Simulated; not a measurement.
Run report: Rh, elastic-constant calculation

- system: Rh (1 atom in the cell)
- method: DFT, LDA, plane waves, PAW, no spin polarisation

The structure derives from an entry of the Crystallography Open Database.

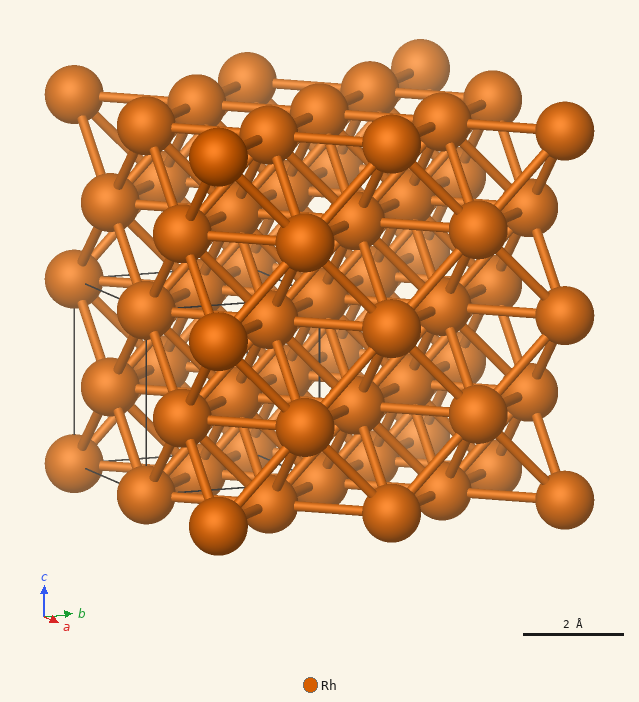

*The input geometry (ball-and-stick view of the cell 4 times as large as that of the calculation, set on its symmetry axes, repeated 2 × 2 × 2, seen slightly off an axis). An atom can appear more than once, as a periodic image.*

Input file:
```yaml
crystal:
  lattice:
    - [0.0, 1.87731105816, 1.87731105816]
    - [1.87731105816, 0.0, 1.87731105816]
    - [1.87731105816, 1.87731105816, 0.0]
  atoms:
    - { symbol: Rh, position: [0.0, 0.0, 0.0] }
kpoints:
  mp_grid: { grid: [24, 24, 24] }
scf:
  occupations: { method: fermi_dirac, width: 0.08 }
  lower_state_search: full
hamiltonian:
  xc: lda
  pseudopotentials: { kind: paw }
elastic:
  mode: relaxed_ion
  stencil: four_point
  amplitude: 0.005
```

Hardware: 1 thread of Arm Neoverse V2, 24 GiB of memory available, shared host.

Launch command:
```bash
dft run input.yaml --threads 1 --pin off --max-ram 2560MiB --backend cpu --events-out ev --progress --plain --runs-dir out
```

The program's output:
```
the run goes by scf.lower_state_search full: where its kind and settings allow, a search for a lower-energy state can add stability tests and further SCF calculations, which can take many times as long as the SCF (see the manual's entry of the key); standard usually adds fewer, off none
Engine: dft, aarch64-unknown-linux-gnu
Pseudopotentials: kind: paw
Pseudopotential: Rh, paw, valence charge 17, recommended cutoff 420 eV (normal), Rh.paw
Functional definition: SPW92
  exchange = slater_x
  correlation = pw_c
Crystal: 1 atoms, lattice volume = 13.232 Å³
Basis set: ecut = 420 eV, 259 PW (Γ)
Bands: 13, of which v1, the nominal top of the filled ones, is band 9 counted from 1 (8 counted from 0)
Symmetry: 48 space group operations
Space group: Fm-3m (ITA 225), of the structure as read, at distance tolerance 2.4e-5 Å
k-points: 413 of 13824
Non-local potential: Rh, projectors of the file, l = 0: 3, l = 1: 2, l = 2: 2, l = 3: 1
PAW form: soft (Blöchl's): semilocal exchange-correlation on the pseudo side does not see the compensation charge
PAW frozen core: Rh, regenerated for the run's functional, and the local potential with it (the file was generated under x = pbe(κ = 0.804, μ = 0.2195149727645171), c = pbe(β = 0.06672455060314922))
PAW one-centre angular grid: Rh, 590 points (default); XC on 64 Gauss nodes
Initial density: superposition of atomic densities (neutral atoms: chi_scale 0, normalization atom), corrected by the library's trained network
Initial wavefunctions: pseudopotential atomic-orbital guess
Functional: x = slater, c = lda
SCF iter   1: F=—  HF=-6278.664706 eV  |F-HF|=—  |Δ(HF+E_count)|=         —  Δρ=1.07e-2  dr2=8.48e-3  ethr=1.77e-3  ⟨swp⟩=4.8  Hψ=29428  notcnv=0
preconditioner: auto → none  [metal: Δε(μ)=0.005 eV  Ē_g=14.388 eV  σ=0.080 eV  W_gap=0.02  n_scr=0 (ndim 8)  ℏωp=30.6 eV  f_vac=0.000  D(μ)=1.16/eV (n_scr^D=14)]
SCF iter   2: F=—  HF=-6278.662445 eV  |F-HF|=—  |Δ(HF+E_count)|=   2.26e-3  Δρ=4.79e-3  dr2=1.08e-3  ethr=4.99e-5  ⟨swp⟩=2.5  Hψ=11590  notcnv=0
SCF iter   3: F=—  HF=-6278.662180 eV  |F-HF|=—  |Δ(HF+E_count)|=   2.64e-4  Δρ=2.41e-3  dr2=1.32e-4  ethr=6.34e-6  ⟨swp⟩=2.6  Hψ=8376  notcnv=0
SCF iter   4: F=—  HF=-6278.662155 eV  |F-HF|=—  |Δ(HF+E_count)|=   2.51e-5  Δρ=1.23e-4  dr2=4.30e-7  ethr=7.79e-7  ⟨swp⟩=2.0  Hψ=5782  notcnv=0
SCF iter   5: F=—  HF=-6278.662157 eV  |F-HF|=—  |Δ(HF+E_count)|=   1.67e-6  Δρ=4.14e-5  dr2=4.72e-8  ethr=2.53e-9  ⟨swp⟩=2.4  Hψ=7755  notcnv=0
SCF iter   6: F=—  HF=-6278.662157 eV  |F-HF|=—  |Δ(HF+E_count)|=   1.48e-8  Δρ=6.06e-6  dr2=8.82e-10  ethr=2.78e-10  ⟨swp⟩=1.4  Hψ=6657  notcnv=0
SCF iter   7: F=—  HF=-6278.662157 eV  |F-HF|=—  |Δ(HF+E_count)|=  3.69e-10  Δρ=2.40e-7  dr2=4.67e-12  ethr=5.19e-12  ⟨swp⟩=2.1  Hψ=6218  notcnv=0
SCF iter   8: F=-6278.662157 eV  HF=-6278.662157 eV  |F-HF|=1.82e-12  |Δ(HF+E_count)|=  1.82e-12  Δρ=2.47e-8  dr2=2.28e-14  ethr=1.00e-12  ⟨swp⟩=3.1  Hψ=21655  notcnv=0
SCF 1 converged in 8 iterations: F = -6278.662157 eV  dr2 = 2.28e-14
  greatest PAW one-centre occupation: 1.000 electrons in one spin orbital (limit 2), on the Rh atom at site 0 (counted from 0), in its partial waves of l = 0
Crystal: 1 atoms, lattice volume = 13.100 Å³
Symmetry: 16 space group operations
k-points: 1063 of 13824
Initial density: handed on by an earlier stage of this run
Initial wavefunctions: those handed on with the density
iter 1 solved again at ethr=8.34e-7 eV; its pass at ethr=3.10e-3 eV (dr2=1.42e-4 eV) is discarded
SCF iter   1: F=—  HF=-6278.660111 eV  |F-HF|=—  |Δ(HF+E_count)|=         —  Δρ=1.23e-3  dr2=1.06e-4  ethr=8.34e-7  ⟨swp⟩=2.0  Hψ=97907  notcnv=0
preconditioner: auto → none  [metal: Δε(μ)=0.005 eV  Ē_g=14.526 eV  σ=0.080 eV  W_gap=0.01  n_scr=0 (ndim 8)  ℏωp=30.8 eV  f_vac=0.000  D(μ)=1.15/eV (n_scr^D=14)]
SCF iter   2: F=—  HF=-6278.660087 eV  |F-HF|=—  |Δ(HF+E_count)|=   2.37e-5  Δρ=5.92e-4  dr2=1.29e-5  ethr=6.21e-7  ⟨swp⟩=2.1  Hψ=18759  notcnv=0
SCF iter   3: F=—  HF=-6278.660085 eV  |F-HF|=—  |Δ(HF+E_count)|=   1.82e-6  Δρ=2.71e-4  dr2=2.08e-6  ethr=7.57e-8  ⟨swp⟩=2.7  Hψ=21866  notcnv=0
SCF iter   4: F=—  HF=-6278.660086 eV  |F-HF|=—  |Δ(HF+E_count)|=   1.48e-7  Δρ=8.14e-5  dr2=1.98e-7  ethr=1.22e-8  ⟨swp⟩=1.0  Hψ=13819  notcnv=0
SCF iter   5: F=—  HF=-6278.660086 eV  |F-HF|=—  |Δ(HF+E_count)|=   1.69e-8  Δρ=1.33e-5  dr2=4.79e-9  ethr=1.17e-9  ⟨swp⟩=1.2  Hψ=14669  notcnv=0
SCF iter   6: F=—  HF=-6278.660086 eV  |F-HF|=—  |Δ(HF+E_count)|=   2.51e-9  Δρ=9.31e-7  dr2=2.17e-11  ethr=2.82e-11  ⟨swp⟩=2.1  Hψ=21755  notcnv=0
SCF iter   7: F=—  HF=-6278.660086 eV  |F-HF|=—  |Δ(HF+E_count)|=  1.09e-11  Δρ=7.50e-8  dr2=2.34e-13  ethr=1.28e-13 (applied; sched 1.00e-12)  ⟨swp⟩=1.9  Hψ=19402  notcnv=0
SCF iter   8: F=-6278.660086 eV  HF=-6278.660086 eV  |F-HF|=1.82e-12  |Δ(HF+E_count)|=  1.82e-12  Δρ=1.00e-8  dr2=1.02e-14  ethr=1.00e-12  ⟨swp⟩=4.0  Hψ=41871  notcnv=0
SCF 2 converged in 8 iterations: F = -6278.660086 eV  dr2 = 1.02e-14
Crystal: 1 atoms, lattice volume = 13.365 Å³
Basis set: ecut = 420 eV, 267 PW (Γ)
iter 1 solved again at ethr=3.83e-9 eV; its pass at ethr=3.10e-3 eV (dr2=6.51e-7 eV) is discarded
SCF iter   1: F=—  HF=-6278.660090 eV  |F-HF|=—  |Δ(HF+E_count)|=         —  Δρ=2.54e-4  dr2=6.61e-7  ethr=3.83e-9  ⟨swp⟩=2.1  Hψ=91754  notcnv=0
preconditioner: auto → none  [metal: Δε(μ)=0.004 eV  Ē_g=14.297 eV  σ=0.080 eV  W_gap=0.01  n_scr=0 (ndim 8)  ℏωp=30.5 eV  f_vac=0.000  D(μ)=1.20/eV (n_scr^D=14)]
SCF iter   2: F=—  HF=-6278.660092 eV  |F-HF|=—  |Δ(HF+E_count)|=   2.08e-6  Δρ=1.24e-4  dr2=9.51e-8  ethr=3.83e-9  ⟨swp⟩=2.2  Hψ=19208  notcnv=0
SCF iter   3: F=—  HF=-6278.660093 eV  |F-HF|=—  |Δ(HF+E_count)|=   5.15e-7  Δρ=6.47e-5  dr2=1.93e-8  ethr=5.59e-10  ⟨swp⟩=2.7  Hψ=21413  notcnv=0
SCF iter   4: F=—  HF=-6278.660093 eV  |F-HF|=—  |Δ(HF+E_count)|=   2.01e-7  Δρ=4.61e-6  dr2=7.67e-11  ethr=1.14e-10  ⟨swp⟩=1.0  Hψ=13819  notcnv=0
SCF iter   5: F=—  HF=-6278.660093 eV  |F-HF|=—  |Δ(HF+E_count)|=   1.08e-9  Δρ=2.44e-7  dr2=1.15e-12  ethr=4.51e-13 (applied; sched 1.00e-12)  ⟨swp⟩=1.8  Hψ=18955  notcnv=0
SCF iter   6: F=-6278.660093 eV  HF=-6278.660093 eV  |F-HF|=0.00e0  |Δ(HF+E_count)|=  1.82e-12  Δρ=2.02e-8  dr2=1.53e-14  ethr=1.00e-12  ⟨swp⟩=4.3  Hψ=46675  notcnv=0
SCF 3 converged in 6 iterations: F = -6278.660093 eV  dr2 = 1.53e-14
Crystal: 1 atoms, lattice volume = 13.299 Å³
SCF iter   1: F=—  HF=-6278.661626 eV  |F-HF|=—  |Δ(HF+E_count)|=         —  Δρ=2.20e-5  dr2=1.36e-9  ethr=1.00e-12  ⟨swp⟩=9.1  Hψ=116116  notcnv=0
preconditioner: auto → none  [metal: Δε(μ)=0.004 eV  Ē_g=14.352 eV  σ=0.080 eV  W_gap=0.01  n_scr=0 (ndim 8)  ℏωp=30.5 eV  f_vac=0.000  D(μ)=1.19/eV (n_scr^D=14)]
SCF iter   2: F=—  HF=-6278.661626 eV  |F-HF|=—  |Δ(HF+E_count)|=   1.88e-8  Δρ=1.10e-5  dr2=3.38e-10  ethr=1.00e-12  ⟨swp⟩=1.0  Hψ=22334  notcnv=0
SCF iter   3: F=—  HF=-6278.661626 eV  |F-HF|=—  |Δ(HF+E_count)|=   6.28e-9  Δρ=4.10e-7  dr2=1.79e-11  ethr=1.00e-12  ⟨swp⟩=1.0  Hψ=13828  notcnv=0
SCF iter   4: F=-6278.661626 eV  HF=-6278.661626 eV  |F-HF|=1.82e-12  |Δ(HF+E_count)|=  2.73e-12  Δρ=9.78e-9  dr2=2.94e-15  ethr=1.00e-12  ⟨swp⟩=3.2  Hψ=56826  notcnv=0
SCF 4 converged in 4 iterations: F = -6278.661626 eV  dr2 = 2.94e-15
Crystal: 1 atoms, lattice volume = 13.166 Å³
SCF iter   1: F=—  HF=-6278.661656 eV  |F-HF|=—  |Δ(HF+E_count)|=         —  Δρ=6.58e-5  dr2=1.18e-8  ethr=1.00e-12  ⟨swp⟩=9.4  Hψ=118361  notcnv=0
preconditioner: auto → none  [metal: Δε(μ)=0.006 eV  Ē_g=14.471 eV  σ=0.080 eV  W_gap=0.02  n_scr=0 (ndim 8)  ℏωp=30.7 eV  f_vac=0.000  D(μ)=1.17/eV (n_scr^D=14)]
SCF iter   2: F=—  HF=-6278.661656 eV  |F-HF|=—  |Δ(HF+E_count)|=   1.66e-7  Δρ=3.29e-5  dr2=2.95e-9  ethr=1.00e-12  ⟨swp⟩=1.0  Hψ=22323  notcnv=0
SCF iter   3: F=—  HF=-6278.661656 eV  |F-HF|=—  |Δ(HF+E_count)|=   5.53e-8  Δρ=2.81e-7  dr2=8.56e-12  ethr=1.00e-12  ⟨swp⟩=1.0  Hψ=13823  notcnv=0
SCF iter   4: F=-6278.661656 eV  HF=-6278.661656 eV  |F-HF|=1.82e-12  |Δ(HF+E_count)|=  2.73e-12  Δρ=2.40e-8  dr2=4.25e-14  ethr=1.00e-12  ⟨swp⟩=3.0  Hψ=55454  notcnv=0
SCF 5 converged in 4 iterations: F = -6278.661656 eV  dr2 = 4.25e-14
Symmetry: 8 space group operations
k-points: 1963 of 13824
iter 1 solved again at ethr=2.98e-7 eV; its pass at ethr=3.10e-3 eV (dr2=5.07e-5 eV) is discarded
SCF iter   1: F=—  HF=-6278.661247 eV  |F-HF|=—  |Δ(HF+E_count)|=         —  Δρ=1.30e-3  dr2=4.09e-5  ethr=2.98e-7  ⟨swp⟩=2.5  Hψ=185182  notcnv=0
preconditioner: auto → none  [metal: Δε(μ)=0.001 eV  Ē_g=14.407 eV  σ=0.080 eV  W_gap=0.00  n_scr=0 (ndim 8)  ℏωp=30.6 eV  f_vac=0.000  D(μ)=1.18/eV (n_scr^D=14)]
SCF iter   2: F=—  HF=-6278.661240 eV  |F-HF|=—  |Δ(HF+E_count)|=   7.28e-6  Δρ=4.55e-4  dr2=4.47e-6  ethr=2.41e-7  ⟨swp⟩=1.0  Hψ=25519  notcnv=0
SCF iter   3: F=—  HF=-6278.661238 eV  |F-HF|=—  |Δ(HF+E_count)|=   1.47e-6  Δρ=9.62e-5  dr2=1.99e-7  ethr=2.63e-8  ⟨swp⟩=1.0  Hψ=25519  notcnv=0
SCF iter   4: F=—  HF=-6278.661238 eV  |F-HF|=—  |Δ(HF+E_count)|=   3.20e-7  Δρ=1.43e-5  dr2=1.89e-8  ethr=1.17e-9  ⟨swp⟩=2.4  Hψ=42163  notcnv=0
SCF iter   5: F=—  HF=-6278.661238 eV  |F-HF|=—  |Δ(HF+E_count)|=   5.33e-9  Δρ=4.52e-6  dr2=5.08e-10  ethr=1.11e-10  ⟨swp⟩=2.3  Hψ=36277  notcnv=0
SCF iter   6: F=—  HF=-6278.661238 eV  |F-HF|=—  |Δ(HF+E_count)|=  9.73e-11  Δρ=3.77e-7  dr2=5.74e-12  ethr=2.99e-12  ⟨swp⟩=1.5  Hψ=32254  notcnv=0
SCF iter   7: F=-6278.661238 eV  HF=-6278.661238 eV  |F-HF|=1.82e-12  |Δ(HF+E_count)|=  9.09e-13  Δρ=3.47e-8  dr2=2.06e-14  ethr=1.00e-12  ⟨swp⟩=3.0  Hψ=105804  notcnv=0
SCF 6 converged in 7 iterations: F = -6278.661238 eV  dr2 = 2.06e-14
iter 1 solved again at ethr=2.20e-9 eV; its pass at ethr=3.10e-3 eV (dr2=3.73e-7 eV) is discarded
SCF iter   1: F=—  HF=-6278.661238 eV  |F-HF|=—  |Δ(HF+E_count)|=         —  Δρ=7.38e-5  dr2=3.70e-7  ethr=2.20e-9  ⟨swp⟩=2.1  Hψ=166605  notcnv=0
SCF iter   2: F=—  HF=-6278.661238 eV  |F-HF|=—  |Δ(HF+E_count)|=   9.54e-8  Δρ=2.84e-5  dr2=3.71e-8  ethr=2.18e-9  ⟨swp⟩=2.2  Hψ=37700  notcnv=0
SCF iter   3: F=—  HF=-6278.661238 eV  |F-HF|=—  |Δ(HF+E_count)|=   1.02e-8  Δρ=1.40e-5  dr2=3.41e-9  ethr=2.18e-10  ⟨swp⟩=2.3  Hψ=37675  notcnv=0
SCF iter   4: F=—  HF=-6278.661238 eV  |F-HF|=—  |Δ(HF+E_count)|=  1.62e-10  Δρ=1.63e-6  dr2=4.29e-11  ethr=2.01e-11  ⟨swp⟩=1.0  Hψ=25519  notcnv=0
SCF iter   5: F=—  HF=-6278.661238 eV  |F-HF|=—  |Δ(HF+E_count)|=  1.82e-11  Δρ=1.87e-7  dr2=5.05e-13  ethr=2.52e-13 (applied; sched 1.00e-12)  ⟨swp⟩=2.3  Hψ=40501  notcnv=0
SCF iter   6: F=-6278.661238 eV  HF=-6278.661238 eV  |F-HF|=9.09e-13  |Δ(HF+E_count)|=  2.73e-12  Δρ=4.42e-8  dr2=4.62e-14  ethr=1.00e-12  ⟨swp⟩=4.0  Hψ=84674  notcnv=0
SCF 7 converged in 6 iterations: F = -6278.661238 eV  dr2 = 4.62e-14
SCF iter   1: F=—  HF=-6278.661928 eV  |F-HF|=—  |Δ(HF+E_count)|=         —  Δρ=6.98e-7  dr2=1.54e-11  ethr=1.00e-12  ⟨swp⟩=9.0  Hψ=207254  notcnv=0
preconditioner: auto → none  [metal: Δε(μ)=0.001 eV  Ē_g=14.413 eV  σ=0.080 eV  W_gap=0.00  n_scr=0 (ndim 8)  ℏωp=30.6 eV  f_vac=0.000  D(μ)=1.18/eV (n_scr^D=14)]
SCF iter   2: F=—  HF=-6278.661928 eV  |F-HF|=—  |Δ(HF+E_count)|=  3.64e-12  Δρ=1.99e-7  dr2=6.38e-13  ethr=9.07e-14 (applied; sched 1.00e-12)  ⟨swp⟩=1.1  Hψ=42153  notcnv=0
SCF iter   3: F=-6278.661928 eV  HF=-6278.661928 eV  |F-HF|=1.82e-12  |Δ(HF+E_count)|=    0.00e0  Δρ=6.57e-8  dr2=5.25e-14  ethr=1.00e-12  ⟨swp⟩=4.0  Hψ=83188  notcnv=0
SCF 8 converged in 3 iterations: F = -6278.661928 eV  dr2 = 5.25e-14
SCF iter   1: F=—  HF=-6278.661928 eV  |F-HF|=—  |Δ(HF+E_count)|=         —  Δρ=6.99e-7  dr2=1.55e-11  ethr=1.00e-12  ⟨swp⟩=9.4  Hψ=212880  notcnv=0
SCF iter   2: F=—  HF=-6278.661928 eV  |F-HF|=—  |Δ(HF+E_count)|=  2.73e-12  Δρ=2.00e-7  dr2=6.54e-13  ethr=9.09e-14 (applied; sched 1.00e-12)  ⟨swp⟩=1.2  Hψ=43071  notcnv=0
SCF iter   3: F=-6278.661928 eV  HF=-6278.661928 eV  |F-HF|=0.00e0  |Δ(HF+E_count)|=  9.09e-13  Δρ=6.61e-8  dr2=5.39e-14  ethr=1.00e-12  ⟨swp⟩=4.0  Hψ=84184  notcnv=0
SCF 9 converged in 3 iterations: F = -6278.661928 eV  dr2 = 5.39e-14
SCF converged after 8 iterations
Free energy (F): -6278.662157 eV
Harris-Foulkes:  -6278.662157 eV  (|F-HF|=1.82e-12)
Internal energy: -6278.636729 eV  (E = F + TS)
E sigma→0 (E₀):  -6278.649443 eV
Entropy (-TS):   -0.025428 eV (-25.428 meV/atom)
Fermi energy:    23.184198 eV
--- Per-component energies (eV) ---
  E_band       = -73.557568
  E_kinetic    = 574.736684
  E_local      = -1521.040745  (includes V_loc(G=0)·N_el)
  E_nonlocal   = 360.195635
  E_hartree    = 532.758310
  E_xc         = -221.223121
  E_vxc        = -278.956135  (∫ρ·V_xc dr)
  E_paw        = -3463.832831  (= ΣΔE_a)
  E_vpaw       = -274.010358  (= ΣTr[D̂ρ^β])
  E_aug_tail   = 0.000724  (compensation charges beyond the density's cutoff)
  E_ewald      = -2540.853868
  E_core_change = 0.622482  (= ΣΔE_core)
  E_smearing   = -0.025428  (= −TS)
  E_closure    = -0.000000  (closes the sum)
  Σ components = -6278.662157   (vs F -6278.662157, Δ=0.00e0)
--- Forces (eV/Å), atoms counted from 1 ---
  atom   1  Rh     0.00000000    -0.00000000    -0.00000000
  max |Σ_I F_I| component: 2.47e-31 eV/Å
--- Stress (GPa, compression-positive) ---
       -0.049380       0.000000      -0.000000
       -0.000000      -0.049380       0.000000
       -0.000000       0.000000      -0.049380
  P = ⅓ Tr σ = -0.0494 GPa (-0.494 kbar)
--- Band table (eV; the first three rows and the last of 413) ---
  k-point 0: bands = ["-55.6644", "-23.1388", "-23.1388", "-23.1388", "14.8497", "19.8908", "19.8908", "19.8908", "22.1441", "22.1441", "38.9276", "44.4121", "44.4121"]
  k-point 1: bands = ["-55.6621", "-23.1537", "-23.1408", "-23.1408", "14.9230", "19.8569", "19.9205", "19.9205", "22.1267", "22.1267", "39.0373", "44.0301", "44.5197"]
  k-point 2: bands = ["-55.6555", "-23.1974", "-23.1466", "-23.1466", "15.1374", "19.7645", "20.0036", "20.0036", "22.0822", "22.0822", "39.3491", "43.1203", "44.8397"]
  k-point 412: bands = ["-55.4856", "-23.6938", "-23.6938", "-23.4572", "17.8501", "19.1357", "19.1357", "21.8987", "24.2565", "33.0373", "33.0373", "34.6271", "36.2357"]
--- Elastic constants: 2 strain directions × 4 members + reference (group order 48) ---
  dense FFT box of the reference and of every strained cell: 18×18×18
  strains applied: 11, 23; error gains: componentwise 1.00 (the most a stress slope's error grows in a printed constant), spectral 1.73 (1 for all six strains in a standard setting)
  C = ∂σ_k/∂η_j (tension-positive GPa; Voigt order 11 22 33 23 13 12):
       500.374    224.175    224.175      0.000     -0.000     -0.000
       224.175    500.374    224.175     -0.000     -0.000      0.000
       224.175    224.175    500.374      0.000      0.000      0.000
         0.000     -0.000     -0.000    222.521     -0.000     -0.000
        -0.000      0.000     -0.000      0.000    222.521      0.000
        -0.000      0.000      0.000     -0.000      0.000    222.521
  reference stress σ⁰ (GPa):      0.049      0.049      0.049     -0.000      0.000      0.000
  C* (energy form; C + prestress term) asymmetry max|C*_kj − C*_jk| = 8.527e-14 GPa — a small one proves nothing (zero by symmetry where the batch's group is 432, −43m or m−3m); a large one is finite-difference/SCF noise where every solve meets its electron count
  moduli (Voigt/Reuss/Hill, GPa): K = 316.24/316.24/316.24   G = 188.75/178.80/183.78   E = 461.86   ν = 0.257
  mechanically stable: yes (min eigenvalue of sym C = 222.52 GPa)
  strain η (Voigt 11):  stress-route row diagonal C_11 = 500.37 GPa, energy-path curvature d²(F+E_count+ΔE)/dδ²/Ω₀ = 500.38 GPa
    cells at ±δ against ±2δ: C31 224.23 and 224.41 GPa, apart by 0.04 % of the column's largest entry
         δ    σ_11 (GPa)             F (eV)   n_scf  n_hpsi   n_pw
    -1.000e-2      -5.1189       -6278.6600856       8  264442    269   relax 0 steps, max|allowed force component| 0.00e0 eV/Å
    -5.000e-3      -2.4934       -6278.6616564       4  224413    271   relax 0 steps, max|allowed force component| 0.00e0 eV/Å
     5.000e-3       2.5108       -6278.6616258       4  223508    274   relax 0 steps, max|allowed force component| 0.00e0 eV/Å
     1.000e-2       4.8925       -6278.6600930       6  226194    274   relax 0 steps, max|allowed force component| 0.00e0 eV/Å
  strain η (Voigt 23):  stress-route row diagonal C_44 = 222.52 GPa, energy-path curvature d²(F+E_count+ΔE)/dδ²/Ω₀ = 222.49 GPa
    cells at ±δ against ±2δ: C44 222.50 and 222.45 GPa, apart by 0.02 % of the column's largest entry
         δ    σ_23 (GPa)             F (eV)   n_scf  n_hpsi   n_pw
    -1.000e-2      -2.2245       -6278.6612384       7  479312    274   relax 0 steps, max|allowed force component| 0.00e0 eV/Å
    -5.000e-3      -1.1125       -6278.6619284       3  366765    274   relax 0 steps, max|allowed force component| 0.00e0 eV/Å
     5.000e-3       1.1125       -6278.6619284       3  359261    274   relax 0 steps, max|allowed force component| 0.00e0 eV/Å
     1.000e-2       2.2245       -6278.6612384       6  419282    274   relax 0 steps, max|allowed force component| 0.00e0 eV/Å
```

File elastic.tsv:
```
# convention: tension-positive GPa; Voigt order 11 22 33 23 13 12; engineering shear strains; stresses and constants hold the Pulay correction, whose part of sigma0, of c and of each member's stress the lines and columns named pulay_correction_..._gpa give (of
# sigma0_gpa = 4.9380410873e-2 4.9380410873e-2 4.9380410873e-2 -3.7057778929e-16 2.9646223143e-15 0.0000000000e0
# pulay_correction_sigma0_gpa = -1.0069307612e-1 -1.0069307612e-1 -1.0069307612e-1 -8.1425783779e-19 -3.6189237235e-19 1.8094618618e-19
# published_state_doubts = stability_check_not_made
# c_energy_asymmetry_gpa = 8.5265128291e-14
# group_order = 48
# error_gain_componentwise = 1.0000000000e0	error_gain_spectral = 1.7320508076e0
# k_voigt_gpa = 3.1624160037e2	k_reuss_gpa = 3.1624160037e2	k_hill_gpa = 3.1624160037e2
# g_voigt_gpa = 1.8875207754e2	g_reuss_gpa = 1.7879981284e2	g_hill_gpa = 1.8377594519e2
# youngs_gpa = 4.6186140968e2	poisson = 2.5658831248e-1
# min_eigenvalue_gpa = 2.2252064082e2	stable = true
# k	c_k1_gpa	c_k2_gpa	c_k3_gpa	c_k4_gpa	c_k5_gpa	c_k6_gpa	c_energy_k1_gpa	c_energy_k2_gpa	c_energy_k3_gpa	c_energy_k4_gpa	c_energy_k5_gpa	c_energy_k6_gpa	pulay_correction_c_k1_gpa	pulay_correction_c_k2_gpa	pulay_correction_c_k3_gpa	pulay_correction_c_k4_gpa	pu
```

Summary:

| quantity | value |
| --- | --- |
| outcome | converged |
| space group (tolerance 0.01 Å) | Fm-3m (225) |
| electrons treated | 17 |
| free energy | −6278.6622 eV |
| Fermi energy | 23.184 eV |
| pressure | −0.05 GPa |
| largest force (length of the vector) | under 0.001 eV/Å |
| wall time | 1.7 min |
| peak memory | 0.61 GiB |

Remarks:

Settings chosen away from the usual ones: scf.lower_state_search = "full". Warnings of the run: the state was not tested for a lower one.
